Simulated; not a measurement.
**Single-point calculation, with input and output: C2H5BO**

- system: C2H5BO
- method: RHF-CCSD(T), frozen core/def2-TZVPP

The geometry comes from this level: PBE0-D4/def2-TZVP.

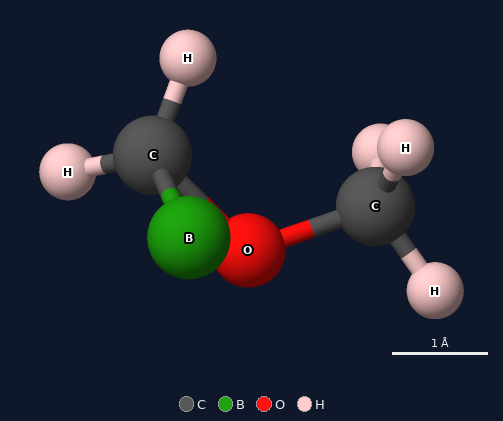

The input geometry (ball-and-stick view, seen at a tilt).

### The input
```yaml
crystal:
  periodic: [false, false, false]
  atoms:
    - {symbol: C, position_ang: [-0.322647, 0.829608, -0.738020]}
    - {symbol: B, position_ang: [0.856547, -1.531155, -0.378282]}
    - {symbol: C, position_ang: [0.306867, -0.862157, 0.936022]}
    - {symbol: O, position_ang: [-0.498088, -0.489581, -0.224700]}
    - {symbol: H, position_ang: [-0.850553, 0.864508, -1.689599]}
    - {symbol: H, position_ang: [-0.754163, 1.540362, -0.030037]}
    - {symbol: H, position_ang: [0.734337, 1.053739, -0.897619]}
    - {symbol: H, position_ang: [-0.319041, -1.385193, 1.654413]}
    - {symbol: H, position_ang: [0.846740, -0.020119, 1.367821]}
basis:
  gaussian: {orbitals: def2-TZVPP}
correlation: {method: ccsd_t}
```

Run as:
```bash
dft run in.yaml --threads 2 --pin off --events-out ev --progress --plain --max-ram 4352MiB
```

### Output
```
Functional definition: HF
  name "HF"
  cite "Fock, Z. Phys. 61, 126 (1930) doi:10.1007/BF01340294"
  parent pbe
  exchange = exact_x
  correlation = 0
1162 factors; integrals over basis functions are off by at most 9.5e-4 eV
mean field evaluation 1: about -4844.1941 eV, gradient 2.7e1 eV
mean field evaluation 2: about -4844.1990 eV, gradient 2.7e1 eV
mean field evaluation 4: about -4846.4213 eV, gradient 4.9e0 eV
mean field evaluation 8: about -4846.4959 eV, gradient 1.1e-1 eV
mean field evaluation 16: about -4846.4840 eV, gradient 1.2e0 eV
mean field -4846.49601894 eV, -178.1054436230 hartree, gradient 3.4e-6 eV, S^2 0.000000; 0 other end points of the search recorded, 0 dependent functions left out; unrestricted orbitals would lower it
4 core orbitals not correlated: weight in the atoms' cores, before any rotation towards them, 1.000 or more for the frozen orbitals, at most 0.000 for the correlated occupied ones
reference -4846.49601894 eV, -178.1054436230 hartree; 11, 11 occupied and 179, 179 virtual orbitals, 1162 factors
second order -18.01642423 eV of doubles, -0.00000000 eV of singles
cycle   1  -18.37830142 eV  change   -3.6e-1 eV  update   1.0e-1
cycle   2  -18.91550028 eV  change   -5.4e-1 eV  update   3.7e-2
cycle   3  -19.05800147 eV  change   -1.4e-1 eV  update   2.1e-2
cycle   4  -19.04321979 eV  change    1.5e-2 eV  update   7.2e-3
cycle   5  -19.04465922 eV  change   -1.4e-3 eV  update   3.3e-3
cycle   6  -19.04569310 eV  change   -1.0e-3 eV  update   1.1e-3
cycle   7  -19.04512813 eV  change    5.6e-4 eV  update   4.1e-4
cycle   8  -19.04525232 eV  change   -1.2e-4 eV  update   1.7e-4
cycle   9  -19.04531844 eV  change   -6.6e-5 eV  update   6.4e-5
cycle  10  -19.04526090 eV  change    5.8e-5 eV  update   2.7e-5
cycle  11  -19.04528472 eV  change   -2.4e-5 eV  update   1.2e-5
```

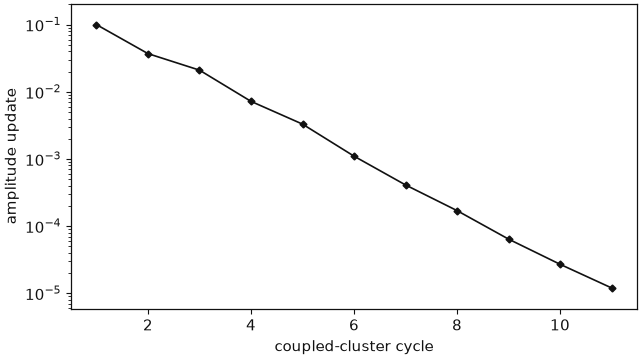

Convergence of the coupled-cluster equations: amplitude update against the coupled-cluster cycle. The residual falls at every step.

```
perturbative correction -0.79002087 eV, -0.0290327316 hartree
Total energy: -4866.33132453 eV, -178.8343776585 hartree
```

### Key numbers

```json
{"quantity": "outcome", "value": "converged"}
{"quantity": "total energy", "value": "−4866.3313 eV"}
{"quantity": "mean-field energy", "value": "−4846.4960 eV"}
{"quantity": "CCSD correlation", "value": "−19.0453 eV"}
{"quantity": "(T) correction", "value": "−0.7900 eV"}
{"quantity": "T1 diagnostic", "value": "0.014"}
{"quantity": "SCF solution under orbital rotations", "value": "stable within restricted orbitals"}
{"quantity": "hardware", "value": "2 threads of Arm Neoverse V2, 23 GiB of memory available, shared host"}
{"quantity": "wall time", "value": "45 s (CPU time 89 s)"}
{"quantity": "peak memory", "value": "2.4 GiB"}
```
